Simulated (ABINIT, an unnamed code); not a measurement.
Two runs on CsCdCl3 (Pm-3m).

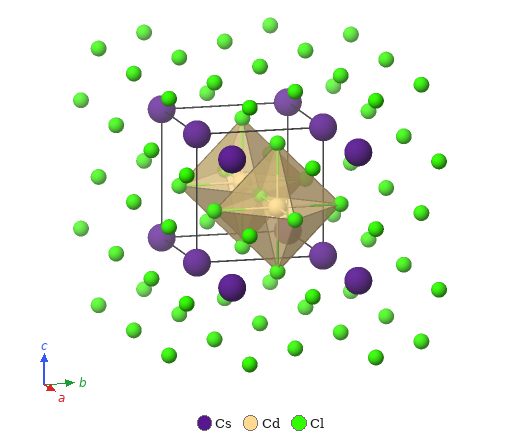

The structure (caesium purple, cadmium orange, chlorine green). 2×1×1 cells are drawn. Some periodic images of atoms are drawn too.

The database entry behind the starting cell is an old determination (1928), so it need not match the best structure at ambient conditions.

It takes space group Pm-3m (No. 221, cubic). The conventional cell has a = 5.200 Å, b = 5.200 Å, c = 5.200 Å, α = 90.00°, β = 90.00°, γ = 90.00°. Nearest to Cs lie 12 Cl at 3.68 Å. Nearest to Cd lie 6 Cl at 2.60 Å. Cl has 2 Cd at 2.60 Å and 4 Cs at 3.68 Å nearest. Farther neighbours and most contacts between anions are not listed.

```xyz
5
Lattice="5.2000 0.0000 0.0000 0.0000 5.2000 0.0000 0.0000 0.0000 5.2000" Properties=species:S:1:pos:R:3 pbc="T T T"
Cs    0.0000    0.0000    0.0000
Cd    2.6000    2.6000    2.6000
Cl    0.0000    2.6000    2.6000
Cl    2.6000    0.0000    2.6000
Cl    2.6000    2.6000    0.0000
```

The cell and positions come from the Crystallography Open Database and are kept as given unless a step says otherwise. Spin-orbit coupling is left out unless a run names it.

The first (ABINIT, G0W0 on LDA, norm-conserving files, 2×2×2 mesh, 196 bands, screening to 141.5 eV, Godby-Needs plasmon pole) moved the gap on the mesh from 1.51 eV to 3.70 eV.

What gap does the second give (unnamed code, G0W0 on LDA, norm-conserving files, 2×2×2 mesh, 196 bands, screening to 141.5 eV, Godby-Needs plasmon pole)?

3.70 eV, that is +0.01 eV from the first. The unnamed code solves the quasiparticle equation, where the first program linearises it; linearised, the unnamed code gives 3.719 eV. The starting gaps are 1.511 eV and 1.491 eV, so the corrections differ by +0.026 eV. No run here separates the causes.

In the G0W0 run levels were corrected at 2 k points alone, so a gap called «on the mesh» is the least over those, and an edge elsewhere would be missed.

The 2×2×2 mesh is coarse for this cell (its supercell is 10 Å along the shortest edge). The RPA ε∞ on it, from the LDA start, is 4.45; such meshes misread the long-range screening, most where the gap is narrow.

Measured cost of this study's runs, whether or not they are used above (LDA, CsCdCl3, 5 atoms), on shared hosts:

| program | run | k-mesh | cutoff | bands | empty bands | screening cutoff | frequencies | hardware | wall time |
| --- | --- | --- | --- | --- | --- | --- | --- | --- | --- |
| unnamed code | G0W0 | 2×2×2 | 1278.9 eV | – | 171 | 141.5 eV | plasmon pole | 4 threads of Intel Xeon Platinum 8375C at 2.90GHz (Ice Lake) | 11 s |

Each time is that of one step. Some steps read the files of earlier runs, which need not all be listed here.

[Paths, hosts, dates, memory and timing lines, banners, echoed tables and standing remarks are left out of the program output.]

[Logs are printed without paths, hosts, clocks, repeated set-up lines and the standing remarks that a program may print on its own settings, such as how far it seeks lower states.]

[Runs of the session that timed out or met a known fault of the program may be left out.]

[Hosts, paths, dates, database ids (printed as entryN), source tags and the programs' standing remarks are cut or masked in the printed files.]

[G0W0 gaps are taken among the corrected bands and points alone; a level outside them can change the order at an edge.]

[Where the unnamed code stands beside ABINIT at settings called matched, ABINIT's density can come from a denser mesh and the files from another edition; pairs whose starting gaps differed by over 0.03 eV were left out, so agreement reads better than it is.]
